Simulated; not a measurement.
# MgF2 (P4_2/mnm): As_F, q = +1, part 2 of 2

How does the lattice of MgF2 (P4_2/mnm) respond to As_F at charge +1, and which states lie at the filling edge? The model is a cell of 72 host atoms with 1 F taken out and 1 As put in.

Plane-wave PAW DFT, PBEsol; relaxation and single points of a defect supercell at fixed charge in a uniform background.

So far: Set-up; Geometry, PBEsol.

**2. Geometry, PBEsol (continued)**

Level of this step: plane-wave PAW DFT, PBEsol; relaxation of all atoms of a defect supercell at fixed charge in a uniform background; PAW set soft_1.

The steps of the relaxation:

| step | energy less that of the first step (eV) | largest force component (eV/Å) |
| --- | --- | --- |
| 1 | 0.0000 | 7.8779 |
| 2 | -4.0755 | 3.9764 |
| 3 | -6.0343 | 1.0079 |
| 4 | -6.7136 | 0.2361 |
| 5 | -6.7636 | 0.1533 |
| 6 | -6.7911 | 0.1321 |
| 7 | -6.8184 | 0.1716 |
| 8 | -6.8413 | 0.3614 |
| 9 | -6.8905 | 0.3069 |
| 10 | -6.8987 | 0.6513 |
| 11 | -7.0086 | 0.1866 |
| 12 | -7.0758 | 0.2058 |
| 13 | -7.0844 | 0.1377 |
| 14 | -7.0874 | 0.0471 |
| 15 | -7.0888 | 0.0219 |
| 16 | -7.0889 | 0.0023 |

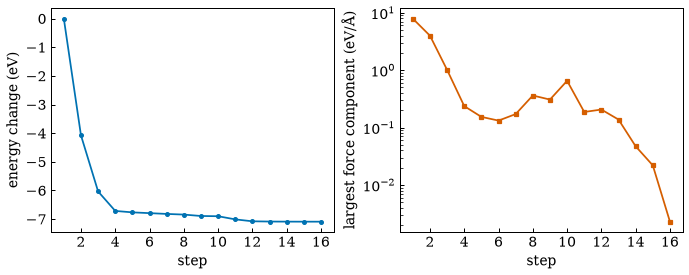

Energy and largest force along the relaxation.

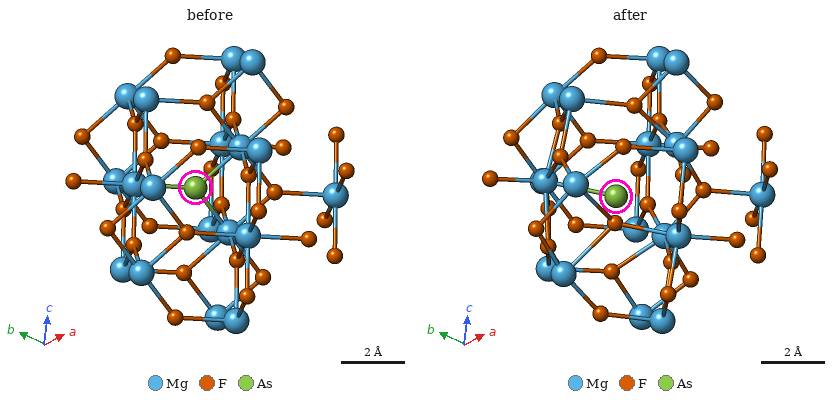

Before and after: the atoms that start within 5 Å of the centre. As28, which moves most, is ringed if it is among them.

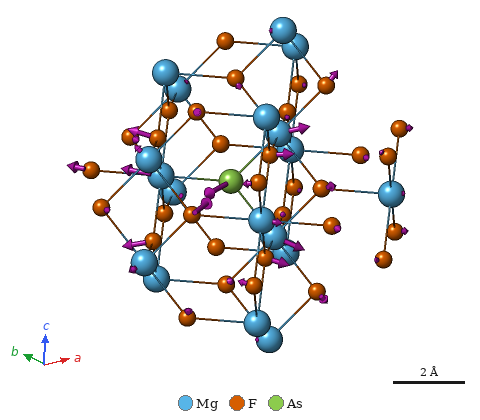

Displacements in the relaxation from the typed sites near the centre, exaggerated, the mean shift taken out; the longest in the cell stands for 0.70 Å.

The atoms that moved most (Å, from the sites as typed, ahead of the random displacement, the mean shift of all atoms taken out):

| atom | dx | dy | dz | length |
| --- | --- | --- | --- | --- |
| As28 | -0.642 | -0.285 | -0.003 | 0.703 |
| F12 | 0.578 | 0.347 | 0.000 | 0.675 |
| Mg25 | -0.239 | 0.450 | 0.003 | 0.510 |
| F35 | -0.274 | 0.249 | 0.092 | 0.381 |
| F29 | -0.273 | 0.248 | -0.092 | 0.381 |
| Mg62 | 0.217 | -0.251 | -0.114 | 0.351 |
| Mg68 | 0.217 | -0.248 | 0.114 | 0.349 |
| F30 | -0.127 | 0.291 | 0.000 | 0.318 |

The largest force component ends at 0.0023 eV/Å, within the tolerance of 0.02 eV/Å. The energy fell by 7.09 eV, counted from the randomly displaced start.

Neighbours of As28 at the end:

| atom | distance (Å) |
| --- | --- |
| F12 | 1.991 |
| Mg25 | 2.367 |
| Mg62 | 2.570 |
| Mg68 | 2.573 |
| F29 | 2.737 |
| F35 | 2.742 |
| F15 | 2.782 |
| F9 | 2.782 |

Among the atoms that came to bonding distance: F12–As28 1.99 Å (from 3.35).

**3. Single point**

The relaxed structure is kept and the sampling changed to a 2×2×2 shifted mesh. This run also reports how far each state near the gap is spread, and the spin density at the nuclei.

The sampling is now a 2×2×2 shifted mesh.

The input, qp1_M1.point/input.yaml:

```yaml
crystal:
  checkpoint: "../qp1_M1.relax.run"
  host: checkpoint
total_charge: 1
basis:
  ecutwfc: 420
  xc_grid: 2
hamiltonian:
  xc: pbesol
  pseudopotentials: { kind: paw, paw: { folder: soft_1 }, xc_functional: pbe }
kpoints:
  mp_grid: { grid: [2, 2, 2], shift: [0.5, 0.5, 0.5] }
magnetization:
  spin_polarized: true
  initial_magnetization: 1
  spin_locking: { lock_magnetization: hard }
scf:
  occupations: { method: fermi_dirac, width: 0.01 }
  max_iter: 80
output:
  forces: true
  eigenvalues: true
  charged_corrections:
    epsilon: [2.03, 2.03, 2.06]
    static_epsilon: [5.73, 5.73, 4.84]
    defect_position: [0.401731, 0.598269, 0.5]
  eigenstates: { localisation: true }
  populations: true
  efg: {}
checkpoint:
  read: "../qp1_M1.relax.run"
  write: "../qp1_M1.point.run"
  compress: false
  write_wavefunctions: false
  write_every: 100000
```

Run with:

```console
dft run input.yaml --threads 4 --pin off --max-ram 15073MiB --backend cpu --events-out ev --progress --plain --runs-dir out
```

Numbers of over 12 decimals in the logs are rounded to 6 here.

Output:

```text
[...]
crystal.checkpoint: the structure is that of <dir>, a `relax` run, at its step 16: its result, under pbesol at a charge of 1 e; 72 atoms read, 0 with a starting moment; crystal.structure_sha256 for this input is
[...]
Crystal: 72 atoms, lattice volume = 791.292 Å³
Basis set: ecut = 420 eV, 15483 PW (Γ), exchange–correlation on 128×128×128 points (8 copies of the dense FFT grid, shifted against one another)
Bands: 364, of which v1, the nominal top of the filled ones, is band 292 counted from 1 (291 counted from 0)
Symmetry: 1 space group operations
[...]
k-points: 4 of 8 (time reversal used)
[...]
Starting moments: Σ|m| = 1 μB on 72 of 72 sites; this step starts from the density that it was given
[...]
iter 1 solved again at ethr=4.53e-8 eV; its pass at ethr=3.10e-3 eV (dr2=2.64e-4 eV) is discarded
[...]
SCF iter   5: F=-88442.093200 eV  HF=-88442.093200 eV  |F-HF|=8.15e-10  |Δ(HF+E_count)|=   2.18e-9  Δρ=2.74e-7 (↑2.54e-7 ↓2.74e-7)  dr2=1.36e-9  dr2_m=2.86e-11  M=1.000 μB ∫|m|=1.064 μB  ethr=1.49e-12  ⟨swp⟩=3.0  Hψ=6816  notcnv=0
SCF 1 converged in 5 iterations: F = -88442.093200 eV  dr2 = 1.36e-9
[...]
SCF converged after 5 iterations
Magnetization: 1.0000 μB (292.0000 up, 291.0000 down)
Absolute magnetization: 1.0627 μB (∫|ρ↑−ρ↓|, with the PAW one-centre terms)
[...]
Per-site moments (μB) at R_I (Å): [(5.316725893646072e-5, 0.815233), (5.539474904522806e-6, 0.813776), (0.00019452, 0.819399), [... 69 left out ...]
Free energy (F): -88442.093200 eV
[...]
Internal energy: -88442.093200 eV  (E = F + TS)
E sigma→0 (E₀):  -88442.093200 eV
Fermi energy:    6.208065 (↑ 6.432772, ↓ 6.208065) eV
[...]
--- Forces (eV/Å), atoms counted from 1 ---
  atom   1  Mg     0.00033773    -0.00010195     0.00094668
  atom   2  Mg     0.00060813    -0.00009196     0.00014294
  [... 9 atoms left out ...]
  atom  12  F      0.00009908    -0.00049175    -0.00195130
  [... 12 atoms left out ...]
  atom  25  Mg    -0.00004542     0.00205455    -0.00095205
  [... 1 atom left out ...]
  atom  27  F      0.00058433     0.00075348    -0.00000633
  atom  28  As     0.00002199    -0.00029269     0.00282726
  [... 4 atoms left out ...]
  atom  33  F      0.00065340    -0.00051559    -0.00020665
  [... 14 atoms left out ...]
  atom  48  F     -0.00092559    -0.00041580    -0.00044478
  [... 13 atoms left out ...]
  atom  62  Mg     0.00086333     0.00094063    -0.00007738
  [... 2 atoms left out ...]
  atom  65  F      0.00092601     0.00110967    -0.00053296
  [... 2 atoms left out ...]
  atom  68  Mg     0.00062799    -0.00079180    -0.00051840
  [... 2 atoms left out ...]
  atom  71  F      0.00069155     0.00142011     0.00078496
  [... 1 atom left out ...]
  max |Σ_I F_I| component: 1.20e-5 eV/Å
--- PAW observables at the nuclei: V_zz in 10²¹ V/m², potentials from the cell's mean, atoms counted from 1 ---
  [... 22 lines on atoms farther from the defect left out ...]
  atom  12  F  V_zz =   +11.721824   η = 0.1330   by run symmetry: allowed
            electrostatic potential = -733.876730 V   contact ρ = 3116.898184 e/Å³   contact ρ_s (e/Å³): all electrons -0.001483, valence +0.016189
  [... 24 lines on atoms farther from the defect left out ...]
  atom  25  Mg V_zz =    -3.056606   η = 0.3207   by run symmetry: allowed
[...]
atom  27  F  V_zz =    -4.289850   η = 0.2508   by run symmetry: allowed
[...]
atom  28  As V_zz =   -79.682886   η = 0.9019   by run symmetry: allowed
[...]
atom  33  F  V_zz =    -4.301641   η = 0.2549   by run symmetry: allowed
[...]
atom  48  F  V_zz =    -4.933628   η = 0.3094   by run symmetry: allowed
[...]
atom  62  Mg V_zz =    +1.033008   η = 0.8926   by run symmetry: allowed
[...]
atom  65  F  V_zz =    -4.857057   η = 0.4497   by run symmetry: allowed
[...]
atom  68  Mg V_zz =    +1.025193   η = 0.8682   by run symmetry: allowed
[...]
atom  71  F  V_zz =    -4.858211   η = 0.4492   by run symmetry: allowed
[...]
F Makov-Payne    = n/a  (the rows are of the electrons' constant alone; dft place-levels tells what screens the charge)
[...]
--- Band table (eV; the first three rows and the last of 8) ---
[...]
[... further k-points left out ...]
--- Löwdin populations: 72 sites ---
  site symbol       q [e]    m [muB]
     0     Mg      8.3428     0.0000
     1     Mg      8.3417     0.0000
  [... 9 atoms left out ...]
    11      F      7.5545     0.0078
  [... 12 atoms left out ...]
    24     Mg      8.3811    -0.0033
  [... 1 atom left out ...]
    26      F      7.7658     0.0042
    27     As     15.1485     0.8414
  [... 4 atoms left out ...]
    32      F      7.7660     0.0041
  [... 14 atoms left out ...]
    47      F      7.7740     0.0008
  [... 13 atoms left out ...]
    61     Mg      8.3735     0.0087
  [... 2 atoms left out ...]
    64      F      7.7682     0.0020
  [... 2 atoms left out ...]
    67     Mg      8.3732     0.0092
  [... 2 atoms left out ...]
    70      F      7.7682     0.0021
  [... 1 atom left out ...]
  spilling = 0.004265 (of n_electrons = 583.000000)
```

It took 3.1 min on 4 threads of Arm Neoverse V1, shared host; peak memory 5.4 GiB.

Reading the cycles: dr2 is the Hartree energy of the density residual (eV), the measure of convergence; HF is the Harris–Foulkes estimate of the energy, which meets the free energy F at convergence.

Under PBEsol at a 2×2×2 shifted mesh the largest force component on this structure is 0.00 eV/Å.

States next to the filling edge at the first k-point, on the run's own zero (eigenstates.tsv). The participation number counts the atoms that a state is spread over, of 72; bands count from 0.

| spin | band | energy (eV) | occupation | participation | largest share on | share |
| --- | --- | --- | --- | --- | --- | --- |
| down | 285 | 2.188 | 1.00 | 16.7 | F24 | 0.16 |
| down | 286 | 2.205 | 1.00 | 20.6 | F41 | 0.12 |
| down | 287 | 2.232 | 1.00 | 25.6 | F41 | 0.08 |
| down | 288 | 2.322 | 1.00 | 22.2 | F41 | 0.08 |
| down | 289 | 2.427 | 1.00 | 28.7 | F41 | 0.06 |
| down | 290 | 5.779 | 1.00 | 3.3 | As28 | 0.53 |
| down | 291 | 6.638 | 0.00 | 2.6 | As28 | 0.61 |
| down | 292 | 7.654 | 0.00 | 3.1 | As28 | 0.54 |
| down | 293 | 10.101 | 0.00 | 68.0 | F12 | 0.02 |
| down | 294 | 11.207 | 0.00 | 50.7 | F51 | 0.04 |
| down | 295 | 11.322 | 0.00 | 54.8 | F17 | 0.04 |
| up | 286 | 2.199 | 1.00 | 22.1 | F41 | 0.11 |
| up | 287 | 2.227 | 1.00 | 24.8 | F41 | 0.09 |
| up | 288 | 2.318 | 1.00 | 21.7 | F41 | 0.08 |
| up | 289 | 2.422 | 1.00 | 28.5 | F41 | 0.07 |
| up | 290 | 5.439 | 1.00 | 2.6 | As28 | 0.60 |
| up | 291 | 5.542 | 1.00 | 3.3 | As28 | 0.53 |
| up | 292 | 7.322 | 0.00 | 3.0 | As28 | 0.55 |
| up | 293 | 10.084 | 0.00 | 68.2 | F12 | 0.02 |
| up | 294 | 11.195 | 0.00 | 50.1 | F51 | 0.04 |
| up | 295 | 11.307 | 0.00 | 54.8 | F17 | 0.04 |
| up | 296 | 11.403 | 0.00 | 55.2 | F6 | 0.04 |

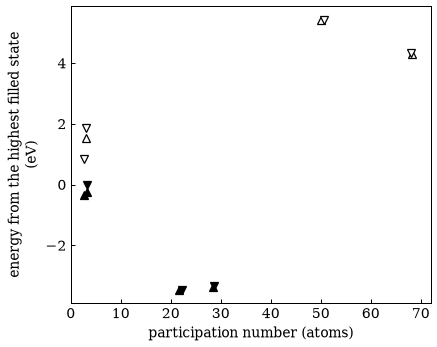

States next to the filling edge at the first k-point: energy against spread. Filled marks are occupied, open marks empty; triangles up and down are the spins.

Under PBEsol at the first k-point of a 2×2×2 shifted mesh, the highest filled state is spin down, spread over 3 of 72 atoms, and the lowest empty one, 0.86 eV above it, is spin down, spread over 3 of 72 atoms.

Valence electrons by atom (Löwdin), nearest atoms first, with the excess over far atoms of the same element, which can also hold differences between inequivalent host sites (the log counts sites from 0):

| atom | distance from the centre (Å) | electrons | excess |
| --- | --- | --- | --- |
| As28 | 0.70 | 15.149 | - |
| Mg68 | 2.31 | 8.373 | 0.031 |
| Mg62 | 2.31 | 8.373 | 0.031 |
| Mg25 | 2.48 | 8.381 | 0.039 |
| F12 | 2.68 | 7.554 | -0.220 |
| F48 | 2.71 | 7.774 | 0.000 |
| F71 | 2.78 | 7.768 | -0.006 |
| F65 | 2.78 | 7.768 | -0.006 |

The largest moments in the atoms' spheres: As28 0.21, F22 0.02, F34 0.02, F29 0.02, F35 0.02, F15 0.02 μB.

Isotropic hyperfine couplings from the contact spin densities (Fermi contact term with core polarisation, no dipolar part), the largest:

| atom | isotope | distance from the centre (Å) | contact spin density (e/Å³) | A (MHz) |
| --- | --- | --- | --- | --- |
| F22 | 19F | 3.00 | 0.265 | 164.9 |
| F34 | 19F | 3.00 | 0.262 | 163.3 |
| As28 | 75As | 0.70 | -0.818 | -93.1 |
| F15 | 19F | 3.02 | 0.144 | 90.0 |
| F9 | 19F | 3.02 | 0.139 | 86.8 |
| F29 | 19F | 3.15 | 0.119 | 74.3 |
| F35 | 19F | 3.15 | 0.113 | 70.6 |
| F27 | 19F | 2.86 | 0.0410 | 25.6 |
| F33 | 19F | 2.86 | 0.0396 | 24.7 |
| F71 | 19F | 2.78 | 0.0291 | 18.1 |

From the caveats of place-levels on the PBEsol run of this state at a 2×2×2 shifted mesh, each cut to its opening words:

- charge +1 (1 μB): its displacements don't fall off away from the defect: farther atoms stand 0.073 Å off the host's places
- charge +1 (1 μB): flagged: stability check not made

**4. What came out**

```json
{"charge": "+1", "total moment": "1.00 μB, locked in the input", "energy over the lowest state of this charge, uncorrected": "0.07 eV", "energy gained in the first finished relaxation of this state as set up": "7.09 eV, from the randomly displaced start", "largest displacement from the ideal sites": "0.70 Å", "neighbours of As28": "F 1.99, Mg 2.37, Mg 2.57, Mg 2.57, F 2.74, F 2.74, F 2.78, F 2.78 Å", "correction by place-levels, image charge and alignment (PBEsol)": "0.63 eV", "move of As28 off its site": "0.70 Å", "highest filled state at the first k-point": "spin down, spread over 3 of 72 atoms", "lowest empty state at the first k-point": "0.86 eV above it, spin down, spread over 3 of 72 atoms", "largest contact hyperfine coupling": "165 MHz (19F, F22)"}
```

**Reading.** At charge +1 the cell relaxes by 7.09 eV from its start (a figure that depends in part on that start) in its first finished relaxation; after the last one (PBEsol) atoms stand up to 0.70 Å from the ideal sites; at the first k-point the highest filled state is spread over 3 of 72 atoms and the lowest empty one lies 0.86 eV above it. place-levels (PBEsol) holds charge +1 at 3 μB (lowest) and 1 μB (0.05 eV over the lowest), and puts (+1/0) at 3.44 eV above the valence top, with a gap of 6.89 eV. Another run of this charge, with another spin or start, lies 0.07 eV lower under PBEsol at a 2×2×2 shifted mesh, a margin that sampling or further relaxation can turn. The energy fell by 7.089 eV from the randomly displaced start; against the sites as typed, As28 ends farthest off, by 0.70 Å, once the mean shift is taken out. As28 ends 0.70 Å from where it was put, so the defect's name tells the start alone. Limits: PBEsol makes the gap too small and tends to spread out bound carriers.

[Logs are printed without paths, hosts, clocks, repeated set-up lines and the standing remarks that a program may print on its own settings, such as how far it seeks lower states.]

[Hosts, paths, dates, database ids (printed as entryN), source tags and the programs' standing remarks are cut or masked in the printed files.]

[A defect's name tells the site on which it was built; relaxed atoms can leave that site.]

[For some hosts the program warned that the k-mesh of the response run may be too coarse for force constants and the static dielectric constant; such warnings are not shown here.]
